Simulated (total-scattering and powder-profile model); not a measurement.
# Peak widths in the powder pattern of CoAsS: size and strain

CoAsS, monoclinic, space group P2/m (No. 10); a = 4.792 Å, b = 3.381 Å, c = 5.627 Å and β = 94.5° (computed by DFT). The lines were simulated for Cu Kα₁ and Kα₂ radiation with everything equal but the crystallites: large ones, ones of 30 nm and 20 nm, and ones with a microstrain of 0.2 %. The left panel shows the shape that the simulation gives one line, without its neighbours; the right one shows the widths of all lines. All widths are those of the Kα₁ line alone; the Kα₂ line beside it widens the peak that is measured.

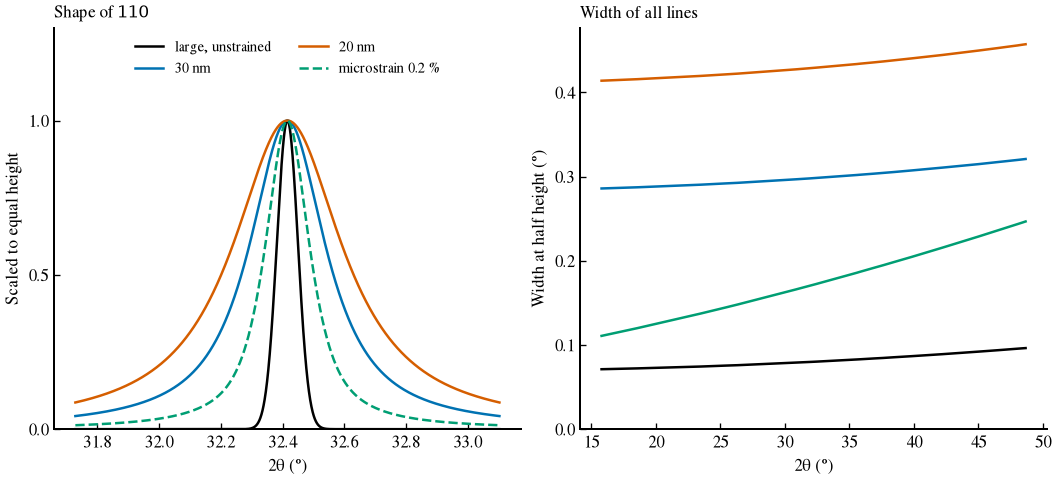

(110) at 32.4° is 0.080° wide for large, unstrained crystallites, which is the instrument's share, and 0.429° for crystallites of 20 nm. Scherrer's formula D = 0.9λ/(β cos θ), with the difference of 0.349° as β, gives 24 nm against the 20 nm put in; the two widths don't simply add, since the instrument's part is Gaussian and that of the size Lorentzian. Microstrain, a spread of the lattice constants, broadens lines by 4ε tan θ and so acts most at high angles (0.111° to 0.247° wide over this range at 0.2 %), while the size broadens them by 1/cos θ, nearly evenly at low angles. That difference tells the two apart. The run says nothing on whether this crystal structure is the stable one.

Measured cost of a run of the study that this comes from (pymatgen, X-ray powder pattern, CoAsS): 1.1 s on 1 thread of AMD EPYC 9R45 (Zen 5), shared host.
